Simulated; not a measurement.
# Charge state −1 of I_C in SiC (P6_3mc), part 2 of 2

One charge state (−1) of a substitutional impurity in SiC (P6_3mc), run in a cell of 108 host atoms with 1 C taken out and 1 I put in.

Plane-wave PAW DFT, r2SCAN; relaxation and single points of a defect supercell at fixed charge in a uniform background.

So far: Set-up; Geometry, r2SCAN.

### 2. Geometry, r2SCAN (continued)

Level of this step: plane-wave PAW DFT, r2SCAN; relaxation of all atoms of a defect supercell at fixed charge in a uniform background; PAW set soft_1.

Step by step:

```csv
step,energy less that of the first step (eV),largest force component (eV/Å)
1,0.0000,28.3412
2,-11.9819,11.1306
3,-19.5252,4.9284
4,-21.8654,1.2501
5,-22.1652,0.5800
6,-22.2978,0.5710
7,-22.3886,0.2921
8,-22.4026,0.2109
9,-22.4122,0.1795
10,-22.4220,0.2317
11,-22.3810,0.6399
12,-22.4430,0.2160
13,-22.4587,0.1231
14,-22.4627,0.0736
15,-22.4639,0.0233
16,-22.4634,0.0380
17,-22.4641,0.0062
```

Relaxation steps 11, 16 were tried and not accepted.

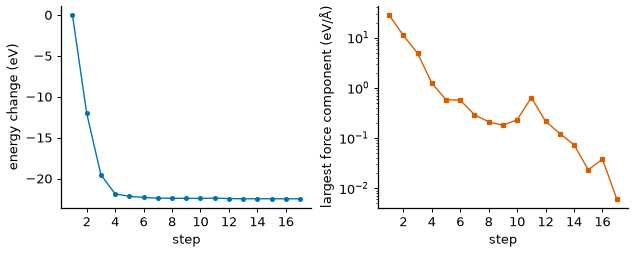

Energy and largest force along the relaxation.

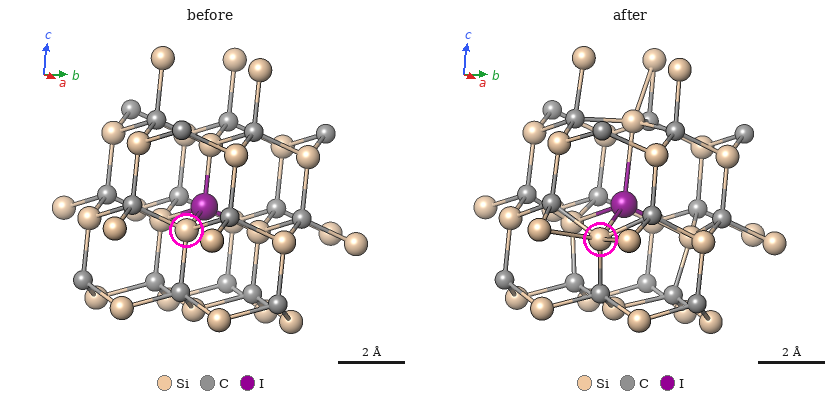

Before and after: the atoms that start within 5 Å of the centre. Si89, which moves most, is ringed if it is among them.

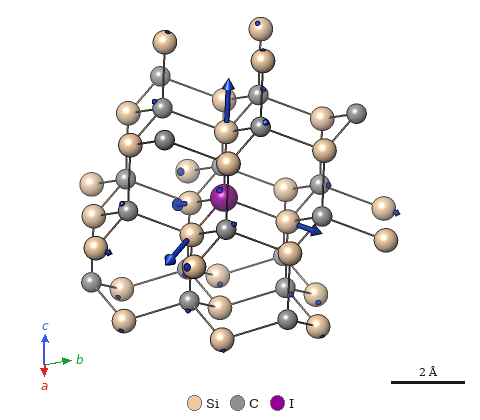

Displacements in the relaxation from the typed sites near the centre, exaggerated, the mean shift taken out; the longest in the cell stands for 0.76 Å.

The atoms that moved most (Å, from the sites as typed, ahead of the random displacement, the mean shift of all atoms taken out):

```csv
atom,dx,dy,dz,length
Si89,0.625,-0.356,-0.249,0.762
Si51,-0.010,0.006,0.744,0.744
Si53,-0.381,-0.191,-0.147,0.451
Si101,-0.024,0.419,-0.144,0.444
Si17,-0.109,-0.066,-0.041,0.134
Si77,0.003,0.118,-0.039,0.124
I59,0.053,-0.034,0.071,0.095
C23,-0.089,-0.008,-0.016,0.091
```

The largest force component ends at 0.0062 eV/Å, within the tolerance of 0.02 eV/Å. The energy fell by 22.46 eV, counted from the randomly displaced start.

Neighbours of I59 at the end:

```csv
atom,distance (Å)
Si101,2.387
Si53,2.389
Si51,2.562
Si89,2.613
C95,3.044
C47,3.044
C45,3.086
C93,3.092
C11,3.113
C107,3.119
C57,3.130
```

Among the atoms that came to bonding distance: Si51–Si37 2.54 Å (from 3.08); Si51–Si49 2.50 Å (from 3.08); Si51–Si85 2.55 Å (from 3.08).

### 3. Single point on the relaxed structure

Defect states can disperse in a cell of this size, so the energy is taken again at a 2×2×2 shifted mesh, on the relaxed structure. This run also reports how far each state near the gap is spread.

The sampling is now a 2×2×2 shifted mesh.

qm1.point/input.yaml

```yaml
crystal:
  checkpoint: "../qm1.relax.run"
  host: checkpoint
total_charge: -1
basis:
  ecutwfc: 500
  xc_grid: 2
hamiltonian:
  xc: r2scan
  pseudopotentials: { kind: paw, paw: { folder: soft_1 } }
kpoints:
  mp_grid: { grid: [2, 2, 2], shift: [0.5, 0.5, 0.5] }
scf:
  occupations: { method: fermi_dirac, width: 0.01 }
  max_iter: 60
output:
  forces: true
  eigenvalues: true
  charged_corrections:
    epsilon: [7.09, 7.09, 7.35]
    static_epsilon: [10.43, 10.43, 10.95]
    defect_position: [0.555556, 0.444444, 0.541528]
  eigenstates: { localisation: true }
  populations: true
  band_densities: [{ bands: [v1, v1] }, { bands: [c1, c1] }]
  write_density: true
  write_potential: true
  volumetric_format: npy
  elf: true
checkpoint:
  read: "../qm1.relax.run"
  write: "../qm1.point.run"
  compress: false
  write_wavefunctions: false
  write_every: 100000
```

Launch:

```console
> dft run input.yaml --threads 4 --pin off --max-ram 15073MiB --backend cpu --events-out ev --progress --plain --runs-dir out
```

Numbers of over 12 decimals in the logs are rounded to 6 here.

The program printed:

```text
[...]
crystal.checkpoint: the structure is that of <dir>, a `relax` run, at its step 17: its result, under r2scan at a charge of -1 e; 108 atoms read, 0 with a starting moment; crystal.structure_sha256 for this input is
[...]
Crystal: 108 atoms, lattice volume = 1116.095 Å³
Basis set: ecut = 500 eV, 28399 PW (Γ), exchange–correlation on 144×144×240 points (8 copies of the dense FFT grid, shifted against one another)
Bands: 331, of which v1, the nominal top of the filled ones, is band 223 counted from 1 (222 counted from 0)
Symmetry: 1 space group operations
[...]
k-points: 4 of 8 (time reversal used)
[...]
Stability of the state it starts from, as read at its close in the unpolarized treatment: not read negative (Ritz values of 1 − χ₀K, real part plus size of imaginary part, from 1.1 to 3.0, by its mixing steps under no symmetry)
[...]
SCF iter   8: F=-55384.925295 eV  HF=-55384.925295 eV  |F-HF|=1.00e-9  |Δ(HF+E_count)|=   8.52e-9  Δρ=6.47e-7  dr2=5.56e-9  dr2_τ=4.75e-10  ethr=2.24e-11  ⟨swp⟩=16.0  Hψ=11094  notcnv=0
SCF 1 converged in 8 iterations: F = -55384.925295 eV  dr2 = 5.56e-9
[...]
SCF converged after 8 iterations
Free energy (F): -55384.925295 eV
[...]
Internal energy: -55384.925175 eV  (E = F + TS)
E sigma→0 (E₀):  -55384.925235 eV
Entropy (-TS):   -0.000120 eV (-0.001 meV/atom)
Fermi energy:    12.167504 eV
[...]
--- Forces (eV/Å), atoms counted from 1 ---
  atom   1  Si     0.03105769     0.02948598     0.09500342
  atom   2  Si    -0.00579909    -0.01653350     0.04980131
  [... 8 atoms left out ...]
  atom  11  C     -0.16445102     0.06171169    -0.11767718
  [... 35 atoms left out ...]
  atom  47  C      0.05998558    -0.05089802    -0.10599062
  [... 2 atoms left out ...]
  atom  50  Si    -0.00331088     0.04557357    -0.00640001
  atom  51  Si     0.04656570    -0.00052920     0.43491704
  [... 1 atom left out ...]
  atom  53  Si     0.09388515     0.07338957     0.03933312
  [... 5 atoms left out ...]
  atom  59  I      0.16803128    -0.09655868     0.01416569
  [... 29 atoms left out ...]
  atom  89  Si     0.00330430    -0.09502718     0.01121007
  [... 5 atoms left out ...]
  atom  95  C      0.11917007    -0.02083869    -0.19547328
  [... 5 atoms left out ...]
  atom 101  Si    -0.01580708    -0.10183912     0.01615240
  [... 5 atoms left out ...]
  atom 107  C     -0.15054227     0.10344038    -0.11573749
  [... 1 atom left out ...]
  max |Σ_I F_I| component: 2.85e-2 eV/Å
[...]
F Makov-Payne    = n/a  (the rows are of the electrons' constant alone; dft place-levels tells what screens the charge)
[...]
--- Band table (eV) ---
[...]
[... further k-points left out ...]
--- Löwdin populations: 108 sites ---
  site symbol       q [e]
     0     Si      2.9375
     1     Si      2.9416
  [... 8 atoms left out ...]
    10      C      4.9882
  [... 35 atoms left out ...]
    46      C      5.0073
  [... 2 atoms left out ...]
    49     Si      2.9723
    50     Si      3.2866
  [... 1 atom left out ...]
    52     Si      3.1017
  [... 5 atoms left out ...]
    58      I     16.3824
  [... 29 atoms left out ...]
    88     Si      3.3357
  [... 5 atoms left out ...]
    94      C      5.0084
  [... 5 atoms left out ...]
   100     Si      3.1021
  [... 5 atoms left out ...]
   106      C      4.9884
  [... 1 atom left out ...]
  spilling = 0.010969 (of n_electrons = 446.000000)
--- Band densities, each state counted as filled ---
  window                                       electrons  max residual (eV)  cut levels
  bands: [v1, v1]                               2.000000             2.1e-9           0
  bands: [c1, c1]                               2.000000             4.8e-4           0
```

The job ended after 91 s (4 threads of Intel Xeon 6975P-C (Granite Rapids), shared host; peak memory 8.3 GiB; 5.5 min of CPU time).

Under r2SCAN at a 2×2×2 shifted mesh the largest force component on this structure is 0.43 eV/Å, so it isn't at rest in these settings.

From eigenstates.tsv, first k-point; energies on the run's zero. The participation number counts the atoms that a state is spread over, of 108; bands count from 0.

```csv
spin,band,energy (eV),occupation,participation,largest share on,share
both,217,9.214,2.00,65.6,C67,0.04
both,218,9.259,2.00,55.9,C93,0.06
both,219,9.380,2.00,63.6,I59,0.04
both,220,9.519,2.00,38.2,I59,0.08
both,221,11.491,2.00,23.4,Si89,0.15
both,222,12.044,2.00,37.2,Si51,0.10
both,223,12.525,0.00,66.4,Si88,0.03
both,224,12.592,0.00,68.7,Si76,0.03
both,225,12.865,0.00,51.0,Si101,0.06
both,226,12.992,0.00,88.0,Si53,0.02
both,227,13.218,0.00,72.4,Si53,0.05
```

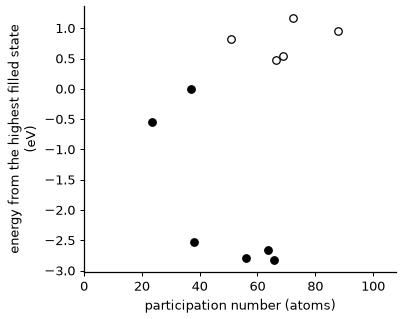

States next to the filling edge at the first k-point: energy against spread. Filled marks are occupied, open marks empty.

Under r2SCAN at the first k-point of a 2×2×2 shifted mesh, the highest filled state is spread over 37 of 108 atoms, and the lowest empty one, 0.48 eV above it, is spread over 66 of 108 atoms.

Löwdin populations of the atoms near the centre, and their excess over far atoms of the same element, which can also hold differences between inequivalent host sites (the log counts sites from 0):

```csv
atom,distance from the centre (Å),electrons,excess
I59,0.10,16.382,-
Si101,2.33,3.102,0.156
Si53,2.34,3.102,0.156
Si51,2.64,3.287,0.341
Si89,2.65,3.336,0.390
C95,3.10,5.008,0.021
C47,3.10,5.007,0.020
C107,3.11,4.988,0.001
```

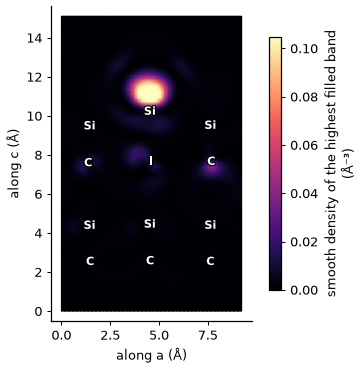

Smooth density of the highest filled band in the ac plane at fractional y = 0.444, through the centre, with atoms of Si and C and I within 0.45 Å of it.

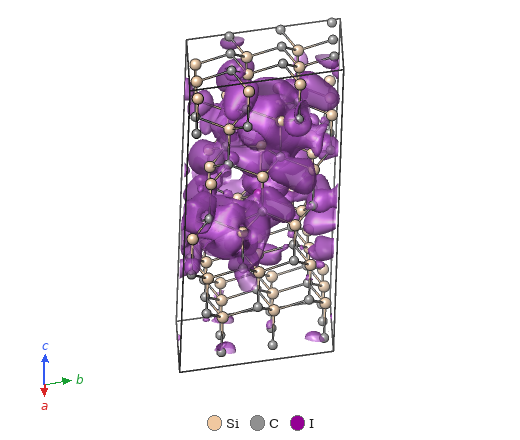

Surface of smooth density of the highest filled band = 0.0025 Å⁻³, which holds about 70 % of the integral of its size. Bonds to atoms that aren't drawn are left out.

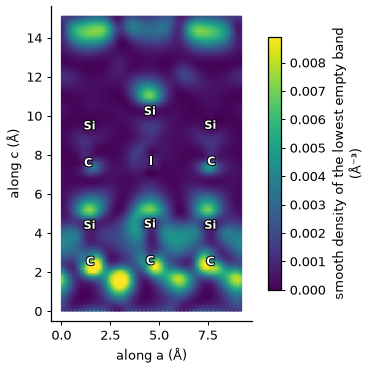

Smooth density of the lowest empty band in the ac plane at fractional y = 0.444, through the centre, with atoms of Si and C and I within 0.45 Å of it.

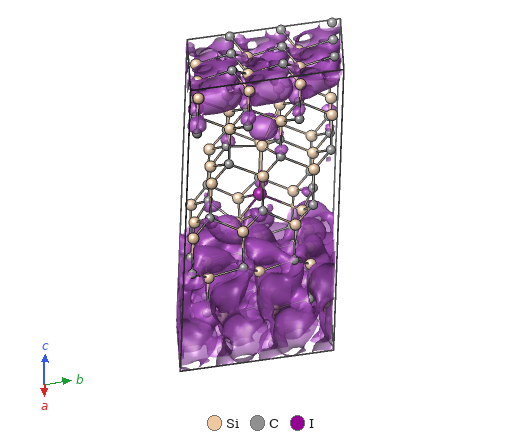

Surface of smooth density of the lowest empty band = 0.0024 Å⁻³, which holds about 70 % of the integral of its size. Bonds to atoms that aren't drawn are left out.

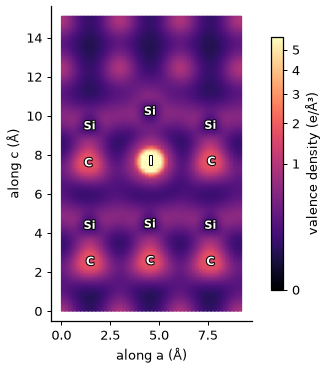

Valence density in the ac plane at fractional y = 0.444, through the centre, with atoms of Si and C and I within 0.45 Å of it. It is the smooth field of the valence electrons, not physical close to the nuclei. The colour scale is stretched toward low values.

From the caveats of place-levels on the r2SCAN run of this state at a 2×2×2 shifted mesh, each cut to its opening words:

- charge −1: it parts from the run at its places by a charge that spreads by about 1.7 Å along one vector (1.4 Å or more is wide), by the spins about the atoms, where the [...]
- charge −1: a band-filling correction moves a carrier to the host's band edge, which changes its energy by -0.014 eV
- charge −1: its alignment with the host at atomic sites is doubtful: the mean over the far sites moves by -0.0690 eV from their farther parts to their nearer, more than [...]
- charge −1: the host's ions (past the first shell or, of a walk that freed a part, those that it held) aren't shown at rest: they stand up to 0.132 Å off their sites, 3.37 [...]
- charge −1: its sublattices stand up to 0.0389 Å off the host's, which by the two runs' forces adds about +0.02 eV to its energy against the host's, and moves the band [...]

### 4. Outcome

| Property | Result |
| --- | --- |
| charge | −1 |
| total moment | none, the run has no spin polarisation |
| energy gained in the first finished relaxation of this state as set up | 22.46 eV, from the randomly displaced start |
| largest displacement from the ideal sites | 0.76 Å |
| neighbours of I59 | Si 2.39, Si 2.39, Si 2.56, Si 2.61, C 3.04, C 3.04, C 3.09, C 3.09 Å |
| move of I59 off its site | 0.09 Å |
| highest filled state at the first k-point | spread over 37 of 108 atoms |
| lowest empty state at the first k-point | 0.48 eV above it, spread over 66 of 108 atoms |

At charge −1 the cell relaxes by 22.46 eV from its start (a figure that depends in part on that start) in its first finished relaxation; after the last one (r2SCAN) atoms stand up to 0.76 Å from the ideal sites; at the first k-point the highest filled state is spread over 37 of 108 atoms and the lowest empty one lies 0.48 eV above it. place-levels (r2SCAN) holds charge −1 at 0 μB (lowest) and 2 μB (0.12 eV over the lowest), and puts (0/−1) at 2.56 eV (with band filling) above the valence top, with a gap of 2.37 eV. The energy fell by 22.464 eV from the randomly displaced start; against the sites as typed, Si89 ends farthest off, by 0.76 Å, once the mean shift is taken out. Against a neutral run at the same places, place-levels reads the difference in charge as wide (1.74 Å where it is widest against the cell, wide from 1.39 Å); the carrier so read can be that of either run. Under r2SCAN at a 2×2×2 shifted mesh, the place-levels run that reads this state adds a band-filling term of -0.01 eV, which it does where it finds carriers beyond a band edge of the host. What this leaves open: r2SCAN makes the gap too small and tends to spread out bound carriers; spin–orbit coupling, which can matter with heavy atoms, is left out; force components of up to 0.43 eV/Å remain in a run at the final settings.

[Logs are printed without paths, hosts, clocks, repeated set-up lines and the standing remarks that a program may print on its own settings, such as how far it seeks lower states.]

[Hosts, paths, dates, database ids (printed as entryN), source tags and the programs' standing remarks are cut or masked in the printed files.]

[A defect's name tells the site on which it was built; relaxed atoms can leave that site.]

[For some hosts the program warned that the k-mesh of the response run may be too coarse for force constants and the static dielectric constant; such warnings are not shown here.]
